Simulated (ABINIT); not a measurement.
## Run report: Al, phonon bands calculation (part 1 of 4)

System: Al (P6₃/mmc, 2 atoms in the cell).
Method: Kohn-Sham DFT of a periodic cell, LDA, PseudoDojo NC SR LDA v0.4.1 standard, no spin polarisation (ABINIT 10.8.3).

The structure derives from a Materials Project entry.

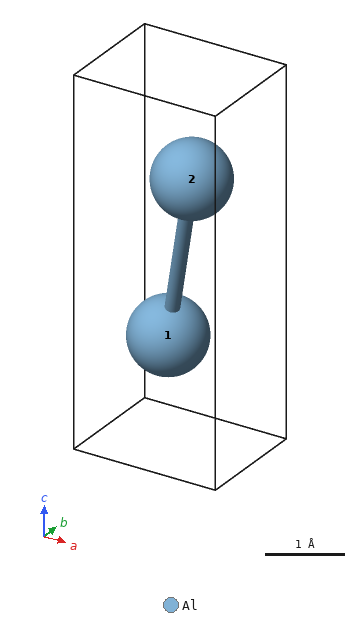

The structure (ball-and-stick view of the cell of the calculation, seen slightly off an axis; atoms are numbered from 1 in the order of the input). An atom can appear more than once, as a periodic image.

### The input
```
# Datasets
ndtset 5

# Pseudopotentials
pp_dirpath "./"
pseudos "Al.upf"

# Structure
acell 3*1.0
rprim
     5.1806957358     0.0000000000     0.0000000000
    -2.5903478679     4.4866141079     0.0000000000
     0.0000000000     0.0000000000     9.2453353984
ntypat 1
znucl 13
natom 2
typat 1 1
chkprim 0
chksymtnons 0
tolsym 1.0e-6
xred
            1/3            2/3            1/4
            2/3            1/3            3/4

# Plane-wave basis
ecut 22.0
ecutsm 0.5

# k points
ngkpt 12 12 6
nshiftk 1
shiftk 0.0 0.0 0.0

# Exchange and correlation
ixc 7

# Bands and occupations
nband 11
occopt 6
tsmear 0.1 eV

# SCF cycle
nstep 80

# Output
prteig 0
prtebands 0
prtwf 0
prtden 0
prtpot 0

# Dataset 1: ground state
kptopt1 1
tolvrs1 1.0e-15
prtwf1 1
tolwfr1 1.0e-14
nbdbuf1 4
nline1 6

# Dataset 2: response at q = 0 to atomic displacements
rfphon2 1
rfatpol2 1 2
rfdir2 1 1 1
getwfk2 1
kptopt2 2
nqpt2 1
qpt2 0.0 0.0 0.0
tolvrs2 1.0e-8

# Dataset 3: atomic displacements at q = 0.5 0.0 0.0
rfphon3 1
rfatpol3 1 2
rfdir3 1 1 1
getwfk3 1
kptopt3 3
nqpt3 1
qpt3 1/2 0.0 0.0
tolvrs3 1.0e-8

# Dataset 4: atomic displacements at q = 0.0 0.0 0.5
rfphon4 1
rfatpol4 1 2
rfdir4 1 1 1
getwfk4 1
kptopt4 3
nqpt4 1
qpt4 0.0 0.0 1/2
tolvrs4 1.0e-8

# Dataset 5: atomic displacements at q = 0.5 0.0 0.5
rfphon5 1
rfatpol5 1 2
rfdir5 1 1 1
getwfk5 1
kptopt5 3
nqpt5 1
qpt5 1/2 0.0 1/2
tolvrs5 1.0e-8
```

### File mrgddb.in
```
merged_DDB
Al
5
runo_DS1_DDB
runo_DS2_DDB
runo_DS3_DDB
runo_DS4_DDB
runo_DS5_DDB
```

### File anaddb.abi
```
ddb_filepath "merged_DDB"
output_file "anaddb.abo"
outdata_prefix "ana"
asr 1
chneut 0
dipdip 0
dieflag 0
enunit 0
ifcflag 1
brav 1
ngqpt 2 2 2
nqshft 1
q1shft 0.0 0.0 0.0
nqpath 8
ndivsm 6
qpath
     0.0000000000     0.0000000000     0.0000000000
     0.5000000000     0.0000000000     0.0000000000
     0.3333333333     0.3333333333     0.0000000000
     0.0000000000     0.0000000000     0.0000000000
     0.0000000000     0.0000000000     0.5000000000
     0.5000000000     0.0000000000     0.5000000000
     0.3333333333     0.3333333333     0.5000000000
     0.0000000000     0.0000000000     0.5000000000
prtdos 2
ng2qpt 20 20 20
dosdeltae 2.0e-5
```

Run on 4 threads of Arm Neoverse V1, 24 GiB of memory available, shared host.

Launch command:
```bash
mpirun --bind-to none -np 4 abinit run.abi > log 2>&1
mrgddb < mrgddb.in > mrgddb.log 2>&1
anaddb anaddb.abi > anaddb.log 2>&1
```

### The program's output
```
.Version 10.8.3 of ABINIT
 DATASET    1 : space group P6_3/m m c (#194); Bravais hP (primitive hexag.)
================================================================================
 Values of the parameters that define the memory need for DATASET  1.
     intxc =       0    ionmov =       0      iscf =       7    lmnmax =       6
     lnmax =       6     mgfft =      40  mpssoang =       3    mqgrid =    3001
     natom =       2  nloc_mem =       1    nspden =       1   nspinor =       1
    nsppol =       1      nsym =      24    n1xccc =    2501    ntypat =       1
    occopt =       6   xclevel =       1
       mpw =        1085          nfft =       23040          nkpt =          76
================================================================================
================================================================================

 DATASET    2 : space group P6_3/m m c (#194); Bravais hP (primitive hexag.)
================================================================================
 Values of the parameters that define the memory need for DATASET  2 (RF).
     intxc =       0      iscf =       7    lmnmax =       6     lnmax =       6
     mgfft =      40  mpssoang =       3    mqgrid =    3001     natom =       2
  nloc_mem =       1    nspden =       1   nspinor =       1    nsppol =       1
      nsym =      24    n1xccc =    2501    ntypat =       1    occopt =       6
   xclevel =       1
      nfft =       23040          nkpt =         436
================================================================================
================================================================================

 DATASET    3 : space group P6_3/m m c (#194); Bravais hP (primitive hexag.)
================================================================================
 Values of the parameters that define the memory need for DATASET  3 (RF).
     intxc =       0      iscf =       7    lmnmax =       6     lnmax =       6
     mgfft =      40  mpssoang =       3    mqgrid =    3001     natom =       2
  nloc_mem =       1    nspden =       1   nspinor =       1    nsppol =       1
      nsym =      24    n1xccc =    2501    ntypat =       1    occopt =       6
   xclevel =       1
      nfft =       23040          nkpt =         864
================================================================================
================================================================================

 DATASET    4 : space group P6_3/m m c (#194); Bravais hP (primitive hexag.)
================================================================================
 Values of the parameters that define the memory need for DATASET  4 (RF).
     intxc =       0      iscf =       7    lmnmax =       6     lnmax =       6
     mgfft =      40  mpssoang =       3    mqgrid =    3001     natom =       2
  nloc_mem =       1    nspden =       1   nspinor =       1    nsppol =       1
      nsym =      24    n1xccc =    2501    ntypat =       1    occopt =       6
   xclevel =       1
      nfft =       23040          nkpt =         864
================================================================================
================================================================================

 DATASET    5 : space group P6_3/m m c (#194); Bravais hP (primitive hexag.)
================================================================================
 Values of the parameters that define the memory need for DATASET  5 (RF).
     intxc =       0      iscf =       7    lmnmax =       6     lnmax =       6
     mgfft =      40  mpssoang =       3    mqgrid =    3001     natom =       2
  nloc_mem =       1    nspden =       1   nspinor =       1    nsppol =       1
      nsym =      24    n1xccc =    2501    ntypat =       1    occopt =       6
   xclevel =       1
      nfft =       23040          nkpt =         864
================================================================================
================================================================================

--------------------------------------------------------------------------------
------------- Echo of variables that govern the present computation ------------
--------------------------------------------------------------------------------
 -outvars: echo values of preprocessed input variables --------
            acell      1.0000000000E+00  1.0000000000E+00  1.0000000000E+00 Bohr
              amu      2.69815390E+01
          chkprim           0
      chksymtnons           0
             ecut      2.20000000E+01 Hartree
           ecutsm      5.00000000E-01 Hartree
           getwfk1          0
           getwfk2          1
           getwfk3          1
           getwfk4          1
           getwfk5          1
                       outvar_i_n : Printing only first  50 k-points.
              ixc           7
           jdtset        1    2    3    4    5
                       outvar_i_n : Printing only first  50 k-points.
           kptopt1          1
           kptopt2          2
           kptopt3          3
           kptopt4          3
           kptopt5          3
         kptrlatt       12    0    0      0   12    0      0    0    6
          kptrlen      5.54720124E+01
            natom           2
            nband1         11
            nband2         11
            nband3         11
            nband4         11
            nband5         11
           nbdbuf1          4
           nbdbuf2          2
           nbdbuf3          2
           nbdbuf4          2
           nbdbuf5          2
           ndtset           5
            ngfft          24      24      40
             nkpt1         76
             nkpt2        436
             nkpt3        864
             nkpt4        864
             nkpt5        864
            nline1          6
            nline2          4
            nline3          4
            nline4          4
            nline5          4
             nqpt1          0
             nqpt2          1
             nqpt3          1
             nqpt4          1
             nqpt5          1
            nstep          80
             nsym          24
           ntypat           1
                       prtocc : prtvol=0, do not print more k-points.
                       prtocc : prtvol=0, do not print more k-points.
                       prtocc : prtvol=0, do not print more k-points.
                       prtocc : prtvol=0, do not print more k-points.
                       prtocc : prtvol=0, do not print more k-points.
           occopt           6
        optdriver1          0
        optdriver2          1
        optdriver3          1
        optdriver4          1
        optdriver5          1
           prtden           0
        prtebands           0
           prteig           0
            prtwf1          1
            prtwf2          0
            prtwf3          0
            prtwf4          0
            prtwf5          0
              qpt1     0.00000000E+00  0.00000000E+00  0.00000000E+00
              qpt2     0.00000000E+00  0.00000000E+00  0.00000000E+00
              qpt3     5.00000000E-01  0.00000000E+00  0.00000000E+00
              qpt4     0.00000000E+00  0.00000000E+00  5.00000000E-01
              qpt5     5.00000000E-01  0.00000000E+00  5.00000000E-01
           rfphon1          0
           rfphon2          1
           rfphon3          1
           rfphon4          1
           rfphon5          1
            rprim      5.1806957358E+00  0.0000000000E+00  0.0000000000E+00
                      -2.5903478679E+00  4.4866141079E+00  0.0000000000E+00
                       0.0000000000E+00  0.0000000000E+00  9.2453353984E+00
          spgroup         194
           tolsym      1.00000000E-06
           tolvrs1     1.00000000E-15
           tolvrs2     1.00000000E-08
           tolvrs3     1.00000000E-08
           tolvrs4     1.00000000E-08
           tolvrs5     1.00000000E-08
           tolwfr1     1.00000000E-14
           tolwfr2     0.00000000E+00
           tolwfr3     0.00000000E+00
           tolwfr4     0.00000000E+00
           tolwfr5     0.00000000E+00
           tsmear      3.67493222E-03 Hartree
            typat      1  1
                       outvars : Printing only first  50 k-points.
           xangst     -5.5211819050E-17  1.5828092923E+00  1.2231051992E+00
                       1.3707530591E+00  7.9140464614E-01  3.6693155975E+00
            xcart     -1.0433521692E-16  2.9910760719E+00  2.3113338496E+00
                       2.5903478679E+00  1.4955380360E+00  6.9340015488E+00
             xred      3.3333333333E-01  6.6666666667E-01  2.5000000000E-01
                       6.6666666667E-01  3.3333333333E-01  7.5000000000E-01
            znucl       13.00000

================================================================================

 chkinp: Checking input parameters for consistency, jdtset=   1.

 chkinp: Checking input parameters for consistency, jdtset=   2.

 chkinp: Checking input parameters for consistency, jdtset=   3.

 chkinp: Checking input parameters for consistency, jdtset=   4.

 chkinp: Checking input parameters for consistency, jdtset=   5.

================================================================================
== DATASET  1 ==================================================================

--- !DatasetInfo
iteration_state: {dtset: 1, }
dimensions: {natom: 2, nkpt: 76, mband: 11, nsppol: 1, nspinor: 1, nspden: 1, mpw: 1085, }
cutoff_energies: {ecut:  22.0, pawecutdg:  -1.0, }
electrons: {nelect:   6.00000000E+00, charge:   0.00000000E+00, occopt:   6.00000000E+00, tsmear:   3.67493222E-03, }
meta: {optdriver: 0, ionmov: 0, optcell: 0, iscf: 7, paral_kgb: 0, }
...

 Exchange-correlation functional for the present dataset will be:
  LDA: Perdew-Wang 92 LSD fit to Ceperley-Alder data - ixc=7
  J.P.Perdew and Y.Wang, PRB 45, 13244 (1992)

 Real(R)+Recip(G) space primitive vectors, cartesian coordinates (Bohr,Bohr^-1):
 R(1)=  5.1806957  0.0000000  0.0000000  G(1)=  0.1930243  0.1114426  0.0000000
 R(2)= -2.5903479  4.4866141  0.0000000  G(2)=  0.0000000  0.2228852  0.0000000
 R(3)=  0.0000000  0.0000000  9.2453354  G(3)=  0.0000000  0.0000000  0.1081627
 Unit cell volume ucvol=  2.1489657E+02 bohr^3
 Angles (23,13,12)=  9.00000000E+01  9.00000000E+01  1.20000000E+02 degrees

 getcut: wavevector=  0.0000  0.0000  0.0000  ngfft=  24  24  40
         ecut(hartree)=     22.000   => boxcut(ratio)=   2.04909

--- Pseudopotential description ------------------------------------------------
- pspini: atom type   1  psp file is ./Al.upf
  13.00000   3.00000  180309                  znucl, zion, pspdat
12 -1012 2 -1 1854                            pspcod,pspxc,lmax,lloc,mmax
     nproj     2     2     2

   6.89269717E+00                                ecore*ucvol(ha*bohr**3)
--------------------------------------------------------------------------------

================================================================================

--- !BeginCycle
iteration_state: {dtset: 1, }
solver: {iscf: 7, nstep: 80, nline: 6, wfoptalg: 0, }
tolerances: {tolwfr: 1.00E-14, tolvrs: 1.00E-15, }
...

     iter   Etot(hartree)      deltaE(h)  residm     vres2
 ETOT  1  -4.7187715973634    -4.719E+00 8.579E-03 1.536E+00
 ETOT  2  -4.7226451549355    -3.874E-03 4.318E-06 7.881E-02
 ETOT  3  -4.7226556411634    -1.049E-05 5.002E-07 2.086E-04
 ETOT  4  -4.7226556767348    -3.557E-08 7.389E-09 1.514E-06
 ETOT  5  -4.7226556770173    -2.825E-10 2.665E-10 1.122E-08
 ETOT  6  -4.7226556770191    -1.846E-12 1.823E-11 3.317E-11
 ETOT  7  -4.7226556770191    -8.882E-16 3.429E-13 1.541E-13
 ETOT  8  -4.7226556770191     8.882E-15 3.423E-14 1.887E-15
 ETOT  9  -4.7226556770191     2.665E-15 9.831E-15 1.024E-17

 At SCF step    9  max residual=  9.83E-15 < tolwfr=  1.00E-14 AND vres2   =  1.02E-17 < tolvrs=  1.00E-15 =>converged.

 Cartesian components of stress tensor (hartree/bohr^3)
  sigma(1 1)= -4.16221263E-05  sigma(3 2)=  0.00000000E+00
  sigma(2 2)= -4.16221259E-05  sigma(3 1)=  0.00000000E+00
  sigma(3 3)=  5.52315827E-05  sigma(2 1)=  0.00000000E+00

--- !ResultsGS
iteration_state: {dtset: 1, }
comment   : Summary of ground state results
lattice_vectors:
- [  5.1806957,   0.0000000,   0.0000000, ]
- [ -2.5903479,   4.4866141,   0.0000000, ]
- [  0.0000000,   0.0000000,   9.2453354, ]
lattice_lengths: [   5.18070,    5.18070,    9.24534, ]
lattice_angles: [ 90.000,  90.000, 120.000, ] # degrees, (23, 13, 12)
lattice_volume:   2.1489657E+02
convergence: {deltae:  2.665E-15, res2:  1.024E-17, residm:  9.831E-15, diffor: null, }
etotal    :  -4.72265568E+00
entropy   :   0.00000000E+00
fermie    :   2.88607097E-01
cartesian_stress_tensor: # hartree/bohr^3
- [ -4.16221263E-05,   0.00000000E+00,   0.00000000E+00, ]
- [  0.00000000E+00,  -4.16221259E-05,   0.00000000E+00, ]
- [  0.00000000E+00,   0.00000000E+00,   5.52315827E-05, ]
pressure_GPa:   2.7472E-01
xred      :
- [  3.3333E-01,   6.6667E-01,   2.5000E-01, Al]
- [  6.6667E-01,   3.3333E-01,   7.5000E-01, Al]
cartesian_forces: # hartree/bohr
- [ -4.15796698E-28,   2.40060336E-28,  -0.00000000E+00, ]
- [  4.15796698E-28,  -2.40060336E-28,  -0.00000000E+00, ]
force_length_stats: {min:   4.80120671E-28, max:   4.80120671E-28, mean:   4.80120671E-28, }
...

 Integrated electronic density in atomic spheres:
 ------------------------------------------------
 Atom  Sphere_radius  Integrated_density
    1        2.00000          0.94217041
    2        2.00000          0.94217041
================================================================================

 ----iterations are completed or convergence reached----

 Mean square residual over all n,k,spin=   16.648E-16; max=  98.314E-16
 reduced coordinates (array xred) for    2 atoms
       0.333333333333      0.666666666667      0.250000000000
       0.666666666667      0.333333333333      0.750000000000
 rms dE/dt=  1.7588E-27; max dE/dt=  2.1541E-27; dE/dt below (all hartree)
    1       0.000000000000     -0.000000000000      0.000000000000
    2      -0.000000000000      0.000000000000      0.000000000000

 cartesian coordinates (angstrom) at end:
    1     -0.00000000000000     1.58280929227059     1.22310519916725
    2      1.37075305907392     0.79140464613529     3.66931559750176

 cartesian forces (hartree/bohr) at end:
    1     -0.00000000000000     0.00000000000000    -0.00000000000000
    2      0.00000000000000    -0.00000000000000    -0.00000000000000
 frms,max,avg= 2.7719780E-28 4.1579670E-28   0.000E+00  0.000E+00  0.000E+00 h/b
```

Time and hardware: the ABINIT run behind this took 4.5 min on 4 MPI ranks of Arm Neoverse V1. The machine was shared with other jobs.
